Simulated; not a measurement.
# P on the F site in LiF: how the atoms around it move

P on the F site in LiF, a crystal with space group Fm3̄m: charge state −1, in a supercell of 54 atoms whose total spin moment was set to 1 μB. The atoms were relaxed with PBEsol.

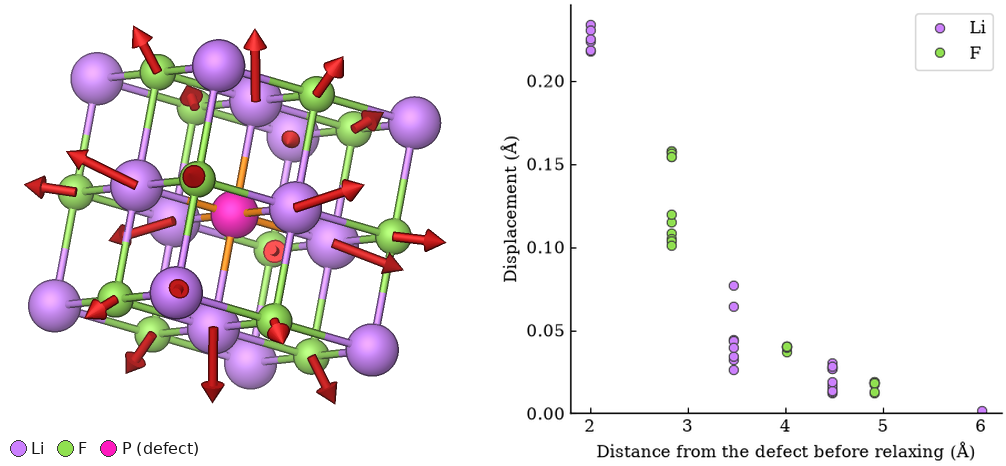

Left: the surroundings of the defect before relaxing, with arrows 6 times as long as the displacements. Right: how far each other atom moves.

The nearest neighbours of the P atom are six Li. Their distance from it grows from 2.00 to 2.20 Å on average. The largest displacement of another atom is 0.23 Å; beyond 4.2 Å, half the shortest distance between a defect and its periodic image, no atom moves by more than 0.04 Å.

The run (relaxation of atoms, PBEsol, spin-polarised, Li27PF26, 54 atoms, charge -1, k-mesh 1×1×1, cutoff 420 eV) took 67 s on 4 threads of Arm Neoverse V1, shared host.
